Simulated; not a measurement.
# F_O in LaOF (P4/nmm), charge 0

One charge state (0) of a antisite in LaOF (P4/nmm), run in a cell of 72 host atoms with 1 O taken out and 1 F put in.

Method: plane-wave PAW DFT, PBEsol and r2SCAN; relaxation and single points of a defect supercell.

## (1) The structure

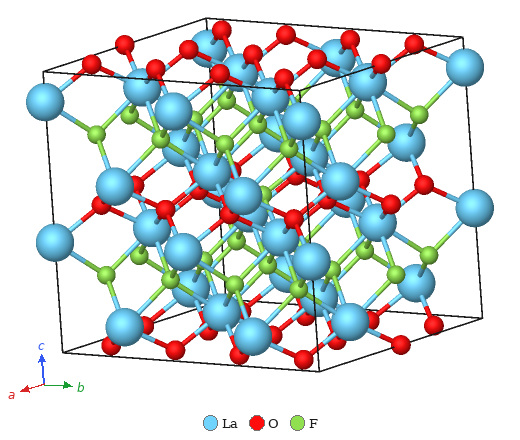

The starting structure, seen slightly off an axis (lanthanum blue, oxygen red, fluorine green). Some periodic images of atoms are drawn too.

The cell holds 72 atoms: 24 La, 23 O and 25 F. Cell: a = 9.034 Å, b = 11.427 Å, c = 11.556 Å, α = 90.0°, β = 90.0°, γ = 108.4°. It derives from LaOF (space group P4/nmm). Nearest the centre at fractional (0.667, 0.667, 0.250): F45 at 0.00 Å, La39 at 2.37 Å, La42 at 2.37 Å, La41 at 2.37 Å, La38 at 2.37 Å, O46 at 2.86 Å, O12 at 2.86 Å, O48 at 2.86 Å.

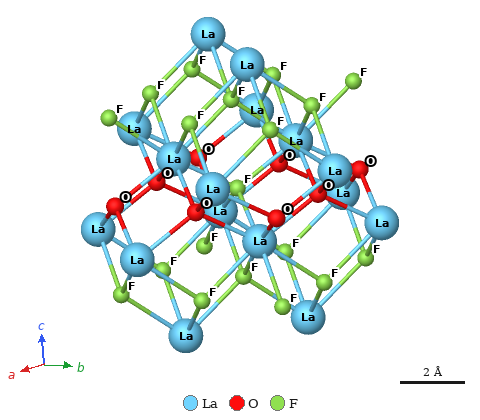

The atoms within 5 Å of the centre.

The host's dielectric constants go in as inputs: (3.78, 3.78, 3.33) for the electrons alone, (17.99, 17.99, 12.96) with the ions, computed on the host (DFPT, PBEsol, on the r2SCAN cell), and a cell off the functional's own equilibrium shifts the ionic part.

The cell's shortest repeat is 9.0 Å.

The run is spin-polarised, with the moment locked to 1 μB.

## (2) Relaxing the atoms, PBEsol

Random displacements of about 0.05 Å break the site symmetry at the start, so that the relaxation can reach a distorted minimum if there is one. Forces are taken at one point at (¼, ¼, ¼). The electron count is odd, so at least one spin is unpaired; this run locks the moment at 1 μB.

File q0_M1.relax/input.yaml:

```yaml
crystal:
  lattice:
    - [8.08045284, 4.04022642, 0.0]
    - [-8.08045284, 8.08045284, 0.0]
    - [0.0, 0.0, 11.55571161]
  atoms:
    - { symbol: La, position: [0.16666667, 0.41666667, 0.35805185] }
    - { symbol: La, position: [0.5, 0.25, 0.35805185] }
    - { symbol: La, position: [0.83333333, 0.08333333, 0.35805185] }
    - { symbol: La, position: [0.16666667, 0.16666667, 0.14194815] }
    - { symbol: La, position: [0.5, 0.0, 0.14194815] }
    - { symbol: La, position: [0.83333333, 0.33333333, 0.14194815] }
    - { symbol: O, position: [0.0, 0.0, 0.25] }
    - { symbol: O, position: [0.33333333, 0.33333333, 0.25] }
    - { symbol: O, position: [0.66666667, 0.16666667, 0.25] }
    - { symbol: O, position: [0.0, 0.25, 0.25] }
    - { symbol: O, position: [0.33333333, 0.08333333, 0.25] }
    - { symbol: O, position: [0.66666667, 0.41666667, 0.25] }
    - { symbol: F, position: [0.0, 0.25, 0.0] }
    - { symbol: F, position: [0.33333333, 0.08333333, 0.0] }
    - { symbol: F, position: [0.66666667, 0.41666667, 0.0] }
    - { symbol: F, position: [0.0, 0.0, 0.0] }
    - { symbol: F, position: [0.33333333, 0.33333333, 0.0] }
    - { symbol: F, position: [0.66666667, 0.16666667, 0.0] }
    - { symbol: La, position: [0.16666667, 0.41666667, 0.85805185] }
    - { symbol: La, position: [0.5, 0.25, 0.85805185] }
    - { symbol: La, position: [0.83333333, 0.08333333, 0.85805185] }
    - { symbol: La, position: [0.16666667, 0.16666667, 0.64194815] }
    - { symbol: La, position: [0.5, 0.0, 0.64194815] }
    - { symbol: La, position: [0.83333333, 0.33333333, 0.64194815] }
    - { symbol: O, position: [0.0, 0.0, 0.75] }
    - { symbol: O, position: [0.33333333, 0.33333333, 0.75] }
    - { symbol: O, position: [0.66666667, 0.16666667, 0.75] }
    - { symbol: O, position: [0.0, 0.25, 0.75] }
    - { symbol: O, position: [0.33333333, 0.08333333, 0.75] }
    - { symbol: O, position: [0.66666667, 0.41666667, 0.75] }
    - { symbol: F, position: [0.0, 0.25, 0.5] }
    - { symbol: F, position: [0.33333333, 0.08333333, 0.5] }
    - { symbol: F, position: [0.66666667, 0.41666667, 0.5] }
    - { symbol: F, position: [0.0, 0.0, 0.5] }
    - { symbol: F, position: [0.33333333, 0.33333333, 0.5] }
    - { symbol: F, position: [0.66666667, 0.16666667, 0.5] }
    - { symbol: La, position: [0.16666667, 0.91666667, 0.35805185] }
    - { symbol: La, position: [0.5, 0.75, 0.35805185] }
    - { symbol: La, position: [0.83333333, 0.58333333, 0.35805185] }
    - { symbol: La, position: [0.16666667, 0.66666667, 0.14194815] }
    - { symbol: La, position: [0.5, 0.5, 0.14194815] }
    - { symbol: La, position: [0.83333333, 0.83333333, 0.14194815] }
    - { symbol: O, position: [0.0, 0.5, 0.25] }
    - { symbol: O, position: [0.33333333, 0.83333333, 0.25] }
    - { symbol: F, position: [0.66666667, 0.66666667, 0.25] }
    - { symbol: O, position: [0.0, 0.75, 0.25] }
    - { symbol: O, position: [0.33333333, 0.58333333, 0.25] }
    - { symbol: O, position: [0.66666667, 0.91666667, 0.25] }
    - { symbol: F, position: [0.0, 0.75, 0.0] }
    - { symbol: F, position: [0.33333333, 0.58333333, 0.0] }
    - { symbol: F, position: [0.66666667, 0.91666667, 0.0] }
    - { symbol: F, position: [0.0, 0.5, 0.0] }
    - { symbol: F, position: [0.33333333, 0.83333333, 0.0] }
    - { symbol: F, position: [0.66666667, 0.66666667, 0.0] }
    - { symbol: La, position: [0.16666667, 0.91666667, 0.85805185] }
    - { symbol: La, position: [0.5, 0.75, 0.85805185] }
    - { symbol: La, position: [0.83333333, 0.58333333, 0.85805185] }
    - { symbol: La, position: [0.16666667, 0.66666667, 0.64194815] }
    - { symbol: La, position: [0.5, 0.5, 0.64194815] }
    - { symbol: La, position: [0.83333333, 0.83333333, 0.64194815] }
    - { symbol: O, position: [0.0, 0.5, 0.75] }
    - { symbol: O, position: [0.33333333, 0.83333333, 0.75] }
    - { symbol: O, position: [0.66666667, 0.66666667, 0.75] }
    - { symbol: O, position: [0.0, 0.75, 0.75] }
    - { symbol: O, position: [0.33333333, 0.58333333, 0.75] }
    - { symbol: O, position: [0.66666667, 0.91666667, 0.75] }
    - { symbol: F, position: [0.0, 0.75, 0.5] }
    - { symbol: F, position: [0.33333333, 0.58333333, 0.5] }
    - { symbol: F, position: [0.66666667, 0.91666667, 0.5] }
    - { symbol: F, position: [0.0, 0.5, 0.5] }
    - { symbol: F, position: [0.33333333, 0.83333333, 0.5] }
    - { symbol: F, position: [0.66666667, 0.66666667, 0.5] }
  host:
    repeats: [1, 2, 2]
    atoms:
      - { symbol: La, position: [0.16666667, 0.83333333, 0.71610369] }
      - { symbol: La, position: [0.5, 0.5, 0.71610369] }
      # ... 16 more atoms of the perfect host
basis:
  ecutwfc: 420
  xc_grid: 2
hamiltonian:
  xc: pbesol
kpoints:
  mp_grid: { grid: [1, 1, 1], shift: [0.25, 0.25, 0.25] }
magnetization:
  spin_polarized: true
  initial_magnetization: 1
  spin_locking: { lock_magnetization: hard }
scf:
  occupations: { method: fixed }
  max_iter: 100
output:
  forces: true
  charged_corrections:
    epsilon: [3.78, 3.78, 3.33]
    static_epsilon: [17.99, 17.99, 12.96]
    defect_position: [0.666667, 0.666667, 0.25]
relax:
  f_tol: 0.02
  max_steps: 80
  random_displacement: { amplitude: 0.05, seed: 1412 }
checkpoint:
  write: "../q0_M1.relax.run"
  compress: false
  write_wavefunctions: true
  write_every: 100000
```

Launch:

```console
dft run input.yaml --threads 4 --pin off --max-ram 7536MiB --backend cpu --events-out ev --progress --plain --runs-dir out
```

Numbers of over 12 decimals in the logs are rounded to 6 here.

The log of the run:

```text
[... repeated set-up lines and file paths are left out, and long positions are rounded to six places ...]
Engine: dft, x86_64-unknown-linux-gnu
Pseudopotentials: kind: paw
Pseudopotential: La, paw, valence charge 11, recommended cutoff 420 eV (normal), La.paw
Pseudopotential: O, paw, valence charge 6, recommended cutoff 420 eV (normal), O.paw
Pseudopotential: F, paw, valence charge 7, recommended cutoff 420 eV (normal), F.paw
Functional definition: PBEsol
  exchange = pbesol_x
  correlation = pbesol_c
Crystal: 72 atoms, lattice volume = 1131.773 Å³
Basis set: ecut = 420 eV, 22109 PW (Γ), exchange–correlation on 128×160×160 points (8 copies of the dense FFT grid, shifted against one another)
Bands: 361, of which v1, the nominal top of the filled ones, is band 289 counted from 1 (288 counted from 0)
Symmetry: 1 space group operations
k-points: 1
Non-local potential: La, projectors of the file, l = 0: 3, l = 1: 2, l = 2: 2, l = 3: 3
Non-local potential: O, projectors of the file, l = 0: 2, l = 1: 2, l = 2: 1
Non-local potential: F, projectors of the file, l = 0: 2, l = 1: 2, l = 2: 1
PAW form: soft (Blöchl's): semilocal exchange-correlation on the pseudo side does not see the compensation charge
PAW frozen core: La, regenerated for the run's functional, and the local potential with it (the file was generated under x = pbe(κ = 0.804, μ = 0.219515), c = pbe(β = 0.066725))
PAW frozen core: O, regenerated for the run's functional, and the local potential with it (the file was generated under x = pbe(κ = 0.804, μ = 0.219515), c = pbe(β = 0.066725))
PAW frozen core: F, regenerated for the run's functional, and the local potential with it (the file was generated under x = pbe(κ = 0.804, μ = 0.219515), c = pbe(β = 0.066725))
PAW one-centre angular grid: La, 590 points (default); XC on 64 Gauss nodes
PAW one-centre angular grid: O, 110 points (default); XC on 64 Gauss nodes
PAW one-centre angular grid: F, 110 points (default); XC on 64 Gauss nodes
Initial density: superposition of atomic densities (chi_scale 0.1, normalization cell, long waves kept (reshape's long-wave potential 0.27 eV rms))
Starting moments: Σ|m| = 1 μB on 72 of 72 sites
Initial wavefunctions: pseudopotential atomic-orbital guess
Functional: x = pbesol(κ = 0.804, μ = 0.123457), c = pbesol(β = 0.046)
SCF iter   1: F=—  HF=-181130.836246 eV  |F-HF|=—  |Δ(HF+E_count)|=         —  Δρ=2.36e-1 (↑2.36e-1 ↓2.35e-1)  dr2=4.19e3  dr2_m=3.10e-2  M=1.000 μB ∫|m|=1.039 μB  β_m=0.30  ethr=3.10e-3  ⟨swp⟩=3.0  Hψ=2595  notcnv=0  defer=51
preconditioner: auto → Resta (q_TF=auto, 2.439 Å⁻¹)  ε∞=6.8  [insulator: Δε(μ)=0.006 eV  Ē_g=10.570 eV  n_scr=286 (ndim 8)  ℏωp=25.4 eV  f_vac=0.000  ε∞_Penn≈6.8]
spin=Collinear: Resta preconditioning applied to the charge; magnetization (m = ρ↑ − ρ↓) channel mixes plain (no charge-response kernel on spin).
SCF iter   2: F=—  HF=-181000.809737 eV  |F-HF|=—  |Δ(HF+E_count)|=    1.30e2  Δρ=7.60e-2 (↑7.60e-2 ↓7.60e-2)  dr2=2.05e2  dr2_m=2.60e-1  M=1.000 μB ∫|m|=1.064 μB  β_m=0.27  ethr=3.10e-3  ⟨swp⟩=20.5  Hψ=6957  notcnv=0  defer=139
SCF iter   3: F=—  HF=-180960.951188 eV  |F-HF|=—  |Δ(HF+E_count)|=    3.99e1  Δρ=4.38e-2 (↑4.38e-2 ↓4.37e-2)  dr2=8.63e1  dr2_m=9.09e-2  M=1.000 μB ∫|m|=1.056 μB  β_m=0.64  ethr=3.10e-3  ⟨swp⟩=11.0  Hψ=3024  notcnv=0  defer=142
SCF iter   4: F=—  HF=-180933.770226 eV  |F-HF|=—  |Δ(HF+E_count)|=    2.72e1  Δρ=2.78e-2 (↑2.78e-2 ↓8.92e-3)  dr2=2.22e1  dr2_m=1.67e0  M=1.000 μB ∫|m|=1.118 μB  β_m=0.62  ethr=3.10e-3  ⟨swp⟩=13.0  Hψ=4515  notcnv=0  defer=142
SCF iter   5: F=—  HF=-180931.321893 eV  |F-HF|=—  |Δ(HF+E_count)|=    2.45e0  Δρ=1.36e-2 (↑1.36e-2 ↓5.25e-3)  dr2=6.96e0  dr2_m=3.79e-1  M=1.000 μB ∫|m|=1.042 μB  β_m=0.57  ethr=3.10e-3  ⟨swp⟩=10.0  Hψ=2787  notcnv=0  defer=140
SCF iter   6: F=—  HF=-180930.733788 eV  |F-HF|=—  |Δ(HF+E_count)|=   5.88e-1  Δρ=1.48e-2 (↑1.48e-2 ↓5.47e-3)  dr2=7.55e0  dr2_m=3.84e-1  M=1.000 μB ∫|m|=1.093 μB  β_m=0.70  ethr=1.21e-3  ⟨swp⟩=9.5  Hψ=1866  notcnv=0  defer=138
SCF iter   7: F=—  HF=-180930.365658 eV  |F-HF|=—  |Δ(HF+E_count)|=   3.68e-1  Δρ=8.08e-3 (↑8.08e-3 ↓5.90e-3)  dr2=2.97e0  dr2_m=1.10e-1  M=1.000 μB ∫|m|=1.045 μB  β_m=0.63  ethr=1.21e-3  ⟨swp⟩=11.0  Hψ=2598  notcnv=0  defer=139
SCF iter   8: F=—  HF=-180929.911504 eV  |F-HF|=—  |Δ(HF+E_count)|=   4.54e-1  Δρ=5.13e-3 (↑5.13e-3 ↓3.80e-3)  dr2=1.20e0  dr2_m=6.00e-2  M=1.000 μB ∫|m|=1.051 μB  β_m=0.78  ethr=5.15e-4  ⟨swp⟩=6.5  Hψ=759  notcnv=0  defer=142
SCF iter   9: F=—  HF=-180929.720531 eV  |F-HF|=—  |Δ(HF+E_count)|=   1.91e-1  Δρ=3.27e-3 (↑3.27e-3 ↓2.30e-3)  dr2=4.55e-1  dr2_m=2.23e-2  M=1.000 μB ∫|m|=1.048 μB  β_m=0.75  ethr=2.08e-4  ⟨swp⟩=9.5  Hψ=1260  notcnv=0  defer=140
SCF iter  10: F=—  HF=-180929.635779 eV  |F-HF|=—  |Δ(HF+E_count)|=   8.48e-2  Δρ=1.68e-3 (↑1.68e-3 ↓6.82e-4)  dr2=9.63e-2  dr2_m=6.07e-3  M=1.000 μB ∫|m|=1.046 μB  β_m=0.80  ethr=7.88e-5  ⟨swp⟩=6.5  Hψ=1185  notcnv=0  defer=141
SCF iter  11: F=—  HF=-180929.622417 eV  |F-HF|=—  |Δ(HF+E_count)|=   1.34e-2  Δρ=7.61e-4 (↑7.61e-4 ↓5.90e-4)  dr2=2.05e-2  dr2_m=6.82e-4  M=1.000 μB ∫|m|=1.040 μB  β_m=0.74  ethr=1.67e-5  ⟨swp⟩=10.0  Hψ=1332  notcnv=0  defer=141
[...]
relax step   3: F+E_penalty+E_count = -180930.75592825 eV  Δ(F+E_penalty+E_count) = -6.291e-1 eV  max|allowed force component| = 2.863e-1 eV/Å  Δτ_max = 0.1230 Å  (7 SCF iters, dr2 threshold 1.00e-4 eV, accepted)
relax step   4: F+E_penalty+E_count = -180930.36923147 eV  Δ(F+E_penalty+E_count) = +3.867e-1 eV  max|allowed force component| = 1.001e0 eV/Å  Δτ_max = 0.1759 Å  (10 SCF iters, dr2 threshold 5.12e-6 eV, rejected (line search))
relax step   5: F+E_penalty+E_count = -180930.81056511 eV  Δ(F+E_penalty+E_count) = -5.464e-2 eV  max|allowed force component| = 1.118e-1 eV/Å  Δτ_max = 0.0344 Å  (12 SCF iters, accepted)
relax step   6: F+E_penalty+E_count = -180930.82221464 eV  Δ(F+E_penalty+E_count) = -1.165e-2 eV  max|allowed force component| = 2.003e-1 eV/Å  Δτ_max = 0.0169 Å  (8 SCF iters, dr2 threshold 7.82e-7 eV, accepted)
relax step   7: F+E_penalty+E_count = -180930.36176749 eV  Δ(F+E_penalty+E_count) = +4.604e-1 eV  max|allowed force component| = 1.054e0 eV/Å  Δτ_max = 0.1500 Å  (9 SCF iters, dr2 threshold 6.13e-6 eV, rejected (line search))
relax step   8: F+E_penalty+E_count = -180930.85072244 eV  Δ(F+E_penalty+E_count) = -2.851e-2 eV  max|allowed force component| = 1.486e-1 eV/Å  Δτ_max = 0.0207 Å  (11 SCF iters, accepted)
relax step   9: F+E_penalty+E_count = -180930.77398145 eV  Δ(F+E_penalty+E_count) = +7.674e-2 eV  max|allowed force component| = 6.266e-1 eV/Å  Δτ_max = 0.0734 Å  (7 SCF iters, dr2 threshold 1.21e-5 eV, rejected (line search))
relax step  10: F+E_penalty+E_count = -180930.86346046 eV  Δ(F+E_penalty+E_count) = -1.274e-2 eV  max|allowed force component| = 3.881e-2 eV/Å  Δτ_max = 0.0212 Å  (10 SCF iters, accepted)
relax step  11: F+E_penalty+E_count = -180930.86493193 eV  Δ(F+E_penalty+E_count) = -1.471e-3 eV  max|allowed force component| = 3.657e-2 eV/Å  Δτ_max = 0.0103 Å  (7 SCF iters, accepted)
[...]
relax step  12: F+E_penalty+E_count = -180930.86550987 eV  Δ(F+E_penalty+E_count) = -5.779e-4 eV  max|allowed force component| = 1.877e-2 eV/Å  Δτ_max = 0.0031 Å  (6 SCF iters, accepted)
NSCF: frozen V_eff on 1 k-points
the band table was solved once a step of the walk had ended and its energy, with any forces and stress, was formed, with the checks that follow a solve (3809 applications of the Hamiltonian). They found nothing against the state; [...]
SCF converged after 6 iterations
Stability checked in part: among states of this total moment the steps that led to this state did not find it unstable. No probe was made; neither looks for a lower state of another moment (fixed_total_moment; see scf.lower_state_search)
Magnetization: 1.0000 μB (289.0000 up, 288.0000 down)
Absolute magnetization: 1.0243 μB (∫|ρ↑−ρ↓|, with the PAW one-centre terms)
Spin contamination: 0.0012 ħ² per cell (⟨S²⟩ above its minimum at these occupations)
Per-site moments (μB) at R_I (Å): [(0.036988, 0.980986), (0.035582, 0.982474), (0.000862826, 0.972875), [... 69 left out ...]
Free energy (F): -180930.865510 eV
Harris-Foulkes:  -180930.865510 eV  (|F-HF|=2.97e-9)
Internal energy: -180930.865510 eV  (E = F + TS)
E sigma→0 (E₀):  -180930.865510 eV
Fermi energy:    12.442421 (↑ 12.442421, ↓ 8.185825) eV
--- Per-component energies (eV) ---
  E_band       = -1024.905719
  E_kinetic    = 13829.418837
  E_local      = -29421.559573  (includes V_loc(G=0)·N_el)
  E_nonlocal   = 5311.777308
  E_hartree    = 10786.866417
  E_xc         = -6997.412190
  E_vxc        = -8265.786522  (∫ρ·V_xc dr)
  E_paw        = -136254.058117  (= ΣΔE_a)
  E_vpaw       = -4052.596887  (= ΣTr[D̂ρ^β])
  E_aug_tail   = 0.106727  (compensation charges beyond the density's cutoff)
  E_ewald      = -38191.945834
  E_core_change = 5.940915  (= ΣΔE_core)
  E_smearing   = -0.000000  (= −TS)
  E_closure    = -0.000000  (closes the sum)
  Σ components = -180930.865510   (vs F -180930.865510, Δ=0.00e0)
--- Forces (eV/Å), atoms counted from 1 ---
  atom   1  La    -0.01082495     0.00438264    -0.00162041
  atom   2  La     0.00421038    -0.00485078     0.00096431
  [... 9 atoms left out ...]
  atom  12  O     -0.00303510    -0.00250418    -0.00619624
  [... 25 atoms left out ...]
  atom  38  La    -0.01490386    -0.00723788    -0.00341026
  atom  39  La     0.00803945     0.00661934    -0.00091677
  [... 1 atom left out ...]
  atom  41  La     0.00095457    -0.00864041    -0.00369492
  atom  42  La    -0.00147494     0.00883955     0.00097539
  [... 2 atoms left out ...]
  atom  45  F      0.00275963    -0.00396251    -0.00314016
  atom  46  O     -0.00200281     0.00055735    -0.00358870
  atom  47  O      0.01114307     0.00194893     0.00424839
  atom  48  O     -0.00255840    -0.00041281    -0.00221022
  [... 5 atoms left out ...]
  atom  54  F     -0.00035007    -0.00109320    -0.00458465
  [... 18 atoms left out ...]
  max |Σ_I F_I| component: 1.01e-4 eV/Å
--- Band table (eV) ---
  k-point 0 ↑: bands = ["-21.4428", "-21.3676", "-21.3456", "-21.2916", [... 353 left out ...] "13.7461", "13.7504", "13.7523", "13.7560"]
  k-point 0 ↓: bands = ["-21.4309", "-21.3417", "-21.3133", "-21.2788", [... 353 left out ...] "13.7552", "13.7586", "13.7642", "13.7665"]
--- Relaxed structure (12 steps of the walk, 9 accepted, 0 SCFs on fresh bases) ---
  F+E_penalty+E_count = -180930.86550987 eV   max|allowed force component| = 1.877e-2 eV/Å
  atoms:
    - { symbol: La, position: [0.174358, 0.417844, 0.359147] }
    - { symbol: La, position: [0.500815, 0.254271, 0.358964] }
    [... 9 atoms left out ...]
    - { symbol: O, position: [0.672158, 0.418045, 0.244908] }
    [... 25 atoms left out ...]
    - { symbol: La, position: [0.491277, 0.748206, 0.363426] }
    - { symbol: La, position: [0.835226, 0.576943, 0.363372] }
    [... 1 atom left out ...]
    - { symbol: La, position: [0.493473, 0.492904, 0.141585] }
    - { symbol: La, position: [0.841088, 0.842131, 0.137503] }
    [... 2 atoms left out ...]
    - { symbol: F, position: [0.670365, 0.670420, 0.245440] }
    - { symbol: O, position: [-0.008402, 0.748663, 0.250603] }
    - { symbol: O, position: [0.334288, 0.587120, 0.244122] }
    - { symbol: O, position: [0.665576, 0.911256, 0.250816] }
    [... 5 atoms left out ...]
    - { symbol: F, position: [0.667004, 0.667457, 0.005623] }
    [... 18 atoms left out ...]
```

Wall time 8.3 min (4 threads of Intel Xeon Platinum 8259CL at 2.50GHz (Skylake/Cascade Lake), shared host); peak memory 4.4 GiB.

The steps of the relaxation:

```
step  energy less that of the first step (eV)  largest force component (eV/Å)
   1                                   0.0000                          1.7977
   2                                  -0.5070                          2.1982
   3                                  -1.1360                          0.2863
   4                                  -0.7493                          1.0010
   5                                  -1.1907                          0.1118
   6                                  -1.2023                          0.2003
   7                                  -0.7419                          1.0542
   8                                  -1.2308                          0.1486
   9                                  -1.1541                          0.6266
  10                                  -1.2436                          0.0388
  11                                  -1.2450                          0.0366
  12                                  -1.2456                          0.0188
```

Relaxation steps 4, 7, 9 were tried and not accepted.

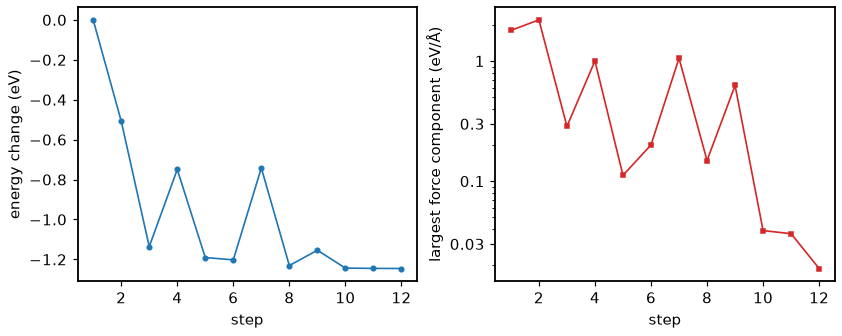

Energy and largest force along the relaxation.

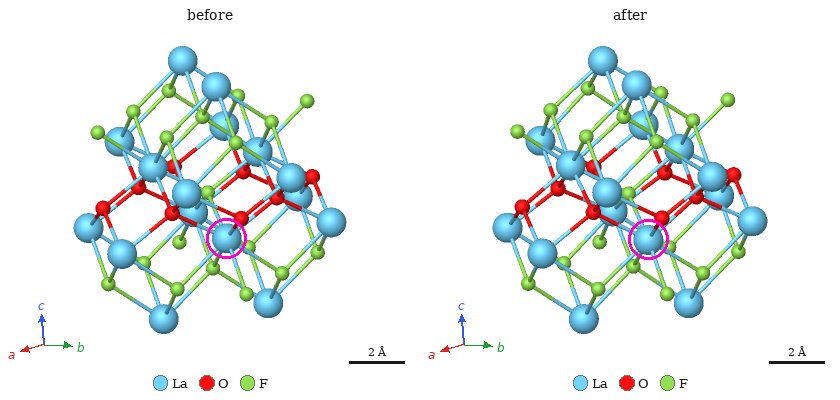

Before and after: the atoms that start within 5 Å of the centre. La42, which moves most, is ringed if it is among them.

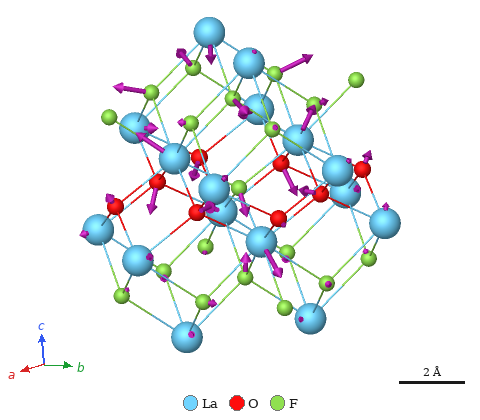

Displacements in the relaxation from the typed sites near the centre, exaggerated, the mean shift taken out; the longest in the cell stands for 0.12 Å.

The atoms that moved most (Å, from the sites as typed, ahead of the random displacement, the mean shift of all atoms taken out):

```
atom      dx      dy      dz  length
La42  -0.008   0.103  -0.057   0.118
 F72   0.000   0.114  -0.011   0.115
 F68  -0.100   0.000   0.033   0.105
 F33   0.095   0.002   0.030   0.100
La39   0.067  -0.043   0.056   0.097
La38  -0.056  -0.049   0.056   0.093
 F35   0.011  -0.083   0.029   0.088
 O47  -0.023   0.035  -0.074   0.085
```

The largest force component ends at 0.0188 eV/Å, within the tolerance of 0.02 eV/Å. The energy fell by 1.25 eV, counted from the randomly displaced start.

Neighbours of F45 at the end:

```
atom  distance (Å)
La42         2.423
La41         2.461
La38         2.485
La39         2.495
 O46         2.754
 O48         2.767
 F54         2.772
 O47         2.880
 O12         2.889
 F72         2.937
```

(Part 1 of 2 ends here.)

[Logs are printed without paths, hosts, clocks, repeated set-up lines and the standing remarks that a program may print on its own settings, such as how far it seeks lower states.]

[Hosts, paths, dates, database ids (printed as entryN), source tags and the programs' standing remarks are cut or masked in the printed files.]

[A defect's name tells the site on which it was built; relaxed atoms can leave that site.]

[For some hosts the program warned that the k-mesh of the response run may be too coarse for force constants and the static dielectric constant; such warnings are not shown here.]
